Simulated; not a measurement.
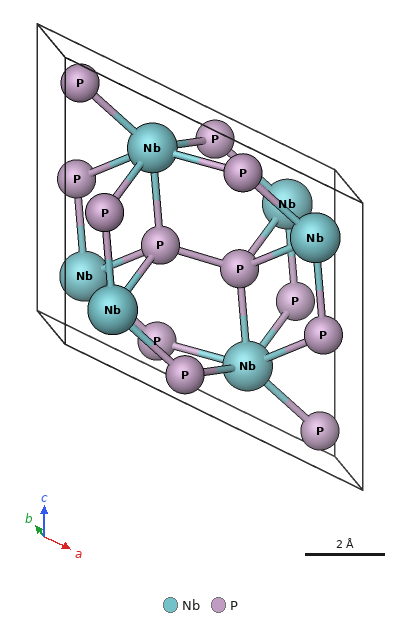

Figure 1. The structure (ball-and-stick view of the cell 2 times as large as that of the calculation, set on its symmetry axes, seen slightly off an axis).

# Single-point calculation of NbP₂

The run: single-point calculation of NbP₂ (C2/m, 6 atoms in the cell). Method and program: DFT PBE, scalar-relativistic, plane waves, PAW, no spin polarisation.

The structure derives from a Materials Project entry. It belongs to a series of runs on one base structure; here: preconditioner: kerker_dos. Figures and captions count atoms from 1; the log counts them from 0 in places.

### The input
```yaml
crystal:
  lattice:
    - [4.4440017392, -1.6518649596, 0.0]
    - [4.4440017392, 1.6518649596, 0.0]
    - [-3.6822424675, 0.0, 6.6228937678]
  atoms:
    - { symbol: Nb, position: [0.84014981, 0.84014981, 0.79883344] }
    - { symbol: Nb, position: [0.15985019, 0.15985019, 0.20116656] }
    - { symbol: P, position: [0.59729157, 0.59729157, 0.90151873] }
    - { symbol: P, position: [0.40270843, 0.40270843, 0.09848127] }
    - { symbol: P, position: [0.13267672, 0.13267672, 0.52639047] }
    - { symbol: P, position: [0.86732328, 0.86732328, 0.47360953] }
basis:
  ecutwfc: 420
kpoints:
  mp_grid: { grid: [12, 12, 6] }
hamiltonian:
  xc: pbe
scf:
  occupations: { method: gaussian, width: 0.1 }
  mixing: { preconditioner: kerker_dos }
  max_iter: 120
  lower_state_search: "off"
  initial_density: { chi_scale: 0, normalization: atom }
output:
  forces: true
  stress: true
  eigenvalues: true
```

Hardware: 1 thread of AMD EPYC (Zen 5), 64 GiB of memory available, shared host.

Launch command:
```bash
dft run input.yaml --threads 1 --pin off --max-ram 2560MiB --backend cpu --events-out ev --progress --plain --runs-dir out
```

### The program's output
```
Engine: dft, x86_64-unknown-linux-gnu
Pseudopotentials: kind: paw
Pseudopotential: Nb, paw, valence charge 13, recommended cutoff 420 eV (normal), Nb.paw
Pseudopotential: P, paw, valence charge 5, recommended cutoff 420 eV (normal), P.paw
Functional definition: PBE
  parameter kappa = 0.804
  parameter beta = 0.06672455060314922
  exchange = pbe_x(kappa = kappa, mu = beta*pi^2/3)
  correlation = pbe_c(beta = beta)
Crystal: 6 atoms, lattice volume = 97.236 Å³
Basis set: ecut = 420 eV, 1899 PW (Γ), exchange–correlation on 64×64×108 points (8 copies of the dense FFT grid, shifted against one another)
Bands: 29, of which v1, the nominal top of the filled ones, is band 23 counted from 1 (22 counted from 0)
Symmetry: 4 space group operations
Space group: C2/m (ITA 12), of the structure as read, at distance tolerance 4.6e-5 Å
k-points: 242 of 864
Non-local potential: Nb, projectors of the file, l = 0: 3, l = 1: 2, l = 2: 2, l = 3: 1
Non-local potential: P, projectors of the file, l = 0: 2, l = 1: 2, l = 2: 2
PAW form: soft (Blöchl's): semilocal exchange-correlation on the pseudo side does not see the compensation charge
PAW one-centre angular grid: Nb, 590 points (default); XC on 64 Gauss nodes
PAW one-centre angular grid: P, 110 points (default); XC on 64 Gauss nodes
Initial density: superposition of atomic densities (neutral atoms: chi_scale 0, normalization atom)
Initial wavefunctions: pseudopotential atomic-orbital guess
Functional: x = pbe(κ = 0.804, μ = 0.2195149727645171), c = pbe(β = 0.06672455060314922)
SCF iter   1: F=—  HF=-12133.891407 eV  |F-HF|=—  |Δ(HF+E_count)|=         —  Δρ=7.91e-2  dr2=9.65e0  ethr=3.10e-3  ⟨swp⟩=6.3  Hψ=35233  notcnv=0
SCF iter   2: F=—  HF=-12133.105097 eV  |F-HF|=—  |Δ(HF+E_count)|=   7.86e-1  Δρ=6.15e-2  dr2=8.33e0  ethr=3.10e-3  ⟨swp⟩=4.0  Hψ=18126  notcnv=0  defer=355
SCF iter   3: F=—  HF=-12131.695508 eV  |F-HF|=—  |Δ(HF+E_count)|=    1.41e0  Δρ=2.18e-2  dr2=3.31e-1  ethr=3.10e-3  ⟨swp⟩=3.4  Hψ=16298  notcnv=0  defer=353
SCF iter   4: F=—  HF=-12131.663710 eV  |F-HF|=—  |Δ(HF+E_count)|=   3.18e-2  Δρ=6.66e-3  dr2=1.89e-1  ethr=7.21e-4  ⟨swp⟩=2.9  Hψ=13199  notcnv=0  defer=358
SCF iter   5: F=—  HF=-12131.637177 eV  |F-HF|=—  |Δ(HF+E_count)|=   2.65e-2  Δρ=2.68e-3  dr2=1.26e-2  ethr=4.11e-4  ⟨swp⟩=1.9  Hψ=9712  notcnv=0  defer=359
SCF iter   6: F=—  HF=-12131.634459 eV  |F-HF|=—  |Δ(HF+E_count)|=   2.72e-3  Δρ=5.66e-4  dr2=2.43e-4  ethr=2.75e-5  ⟨swp⟩=2.3  Hψ=11142  notcnv=0  defer=355
SCF iter   7: F=—  HF=-12131.634472 eV  |F-HF|=—  |Δ(HF+E_count)|=   1.32e-5  Δρ=1.32e-4  dr2=1.73e-5  ethr=5.29e-7  ⟨swp⟩=2.1  Hψ=10347  notcnv=0  defer=355
SCF iter   8: F=—  HF=-12131.634470 eV  |F-HF|=—  |Δ(HF+E_count)|=   1.97e-6  Δρ=4.44e-5  dr2=1.05e-6  ethr=3.75e-8  ⟨swp⟩=2.1  Hψ=9794  notcnv=0  defer=355
SCF iter   9: F=-12131.634471 eV  HF=-12131.634471 eV  |F-HF|=9.64e-10  |Δ(HF+E_count)|=   7.18e-7  Δρ=6.54e-6  dr2=4.39e-8  ethr=2.17e-10  ⟨swp⟩=10.1  Hψ=38360  notcnv=0
SCF 1 converged in 9 iterations: F = -12131.634471 eV  dr2 = 4.39e-8
  greatest PAW one-centre occupation: 0.998 electrons in one spin orbital (limit 2), on the Nb atom at site 1 (counted from 0), in its partial waves of l = 0
SCF converged after 9 iterations
Free energy (F): -12131.634471 eV
Harris-Foulkes:  -12131.634471 eV  (|F-HF|=9.64e-10)
Internal energy: -12131.633038 eV  (E = F + TS)
E sigma→0 (E₀):  -12131.633755 eV
Entropy (-TS):   -0.001433 eV (-0.239 meV/atom)
Fermi energy:    12.731286 eV
--- Per-component energies (eV) ---
  E_band       = -151.139471
  E_kinetic    = 1073.812280
  E_local      = -2143.759293  (includes V_loc(G=0)·N_el)
  E_nonlocal   = 370.976868
  E_hartree    = 732.697915
  E_xc         = -600.483801
  E_vxc        = -673.809365  (∫ρ·V_xc dr)
  E_paw        = -8423.134895  (= ΣΔE_a)
  E_vpaw       = -243.758511  (= ΣTr[D̂ρ^β])
  E_aug_tail   = 0.000027  (compensation charges beyond the density's cutoff)
  E_ewald      = -3141.742139
  E_smearing   = -0.001433  (= −TS)
  E_closure    = -0.000000  (closes the sum)
  Σ components = -12131.634471   (vs F -12131.634471, Δ=0.00e0)
--- Forces (eV/Å), atoms counted from 1 ---
  atom   1  Nb    -0.00487529     0.00000000     0.05292387
  atom   2  Nb     0.00487529     0.00000000    -0.05292387
  atom   3  P      0.02932134     0.00000000    -0.04014336
  atom   4  P     -0.02932134     0.00000000     0.04014336
  atom   5  P      0.22523884     0.00000000    -0.00075369
  atom   6  P     -0.22523884     0.00000000     0.00075369
  max |Σ_I F_I| component: 2.78e-17 eV/Å
--- Stress (GPa, compression-positive) ---
        0.122461       0.000000       0.231904
        0.000000      -1.565027       0.000000
        0.231904       0.000000      -0.726896
  P = ⅓ Tr σ = -0.7232 GPa (-7.232 kbar)
--- Band table (eV; the first three rows and the last of 242) ---
  k-point 0: bands = ["-42.0846", "-42.0506", "-18.3795", "-18.2157", "-18.1773", "-18.0923", "-18.0564", "-18.0101", "-0.7887", "1.1671", "3.2979", "5.1719", "6.5540", "7.6859", "7.7228", "10.2277", "10.5144", "10.7082", "10.7648", "10.8152", "11.6307", "11.8445", "12.4807", "13.3590", "13.9849", "14.2654", "15.4338", "16.3116", "16.5969"]
  k-point 1: bands = ["-42.0844", "-42.0507", "-18.3752", "-18.2178", "-18.1770", "-18.0927", "-18.0559", "-18.0130", "-0.7086", "0.9706", "3.4126", "5.1730", "6.6012", "7.6872", "7.8809", "10.1004", "10.2787", "10.4557", "10.9022", "10.9568", "11.7855", "11.7983", "12.2919", "13.6637", "13.9200", "14.1733", "15.4767", "16.3620", "16.4515"]
  k-point 2: bands = ["-42.0842", "-42.0509", "-18.3660", "-18.2226", "-18.1763", "-18.0936", "-18.0550", "-18.0186", "-0.4910", "0.5600", "3.5916", "5.1704", "6.8035", "7.6303", "8.2239", "9.4571", "10.3633", "10.4262", "10.8697", "10.8876", "11.6942", "11.9805", "12.2378", "13.2208", "14.3266", "14.6448", "15.4963", "16.0327", "16.0416"]
  k-point 241: bands = ["-42.0839", "-42.0507", "-18.3771", "-18.2427", "-18.1760", "-18.0944", "-18.0558", "-18.0126", "0.7305", "1.2734", "2.0441", "2.7852", "7.1998", "7.2112", "10.3561", "10.5264", "10.7740", "10.8069", "10.9260", "11.5739", "11.9701", "12.0840", "12.7691", "13.2252", "14.1040", "14.2527", "14.8062", "15.7693", "15.7857"]
```

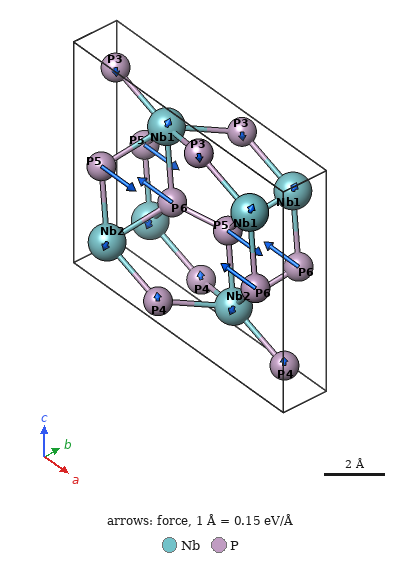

Figure 2. Forces on the atoms as blue arrows (ball-and-stick view of the cell 2 times as large as that of the calculation, set on its symmetry axes, seen at an oblique angle; atoms are numbered from 1 in the order of the input). The largest act on P5, P6 (0.23 eV/Å). The geometry is not a stationary point of this energy.

### Summary

```csv
quantity,value
outcome,converged
space group (tolerance 0.01 Å),C2/m (12)
electrons treated,46
free energy,−12131.6345 eV
Fermi energy,12.731 eV
gap on the k-point mesh,none (metallic)
pressure,−0.72 GPa
largest force (length of the vector),0.225 eV/Å
wall time,16 s
peak memory,0.76 GiB
```
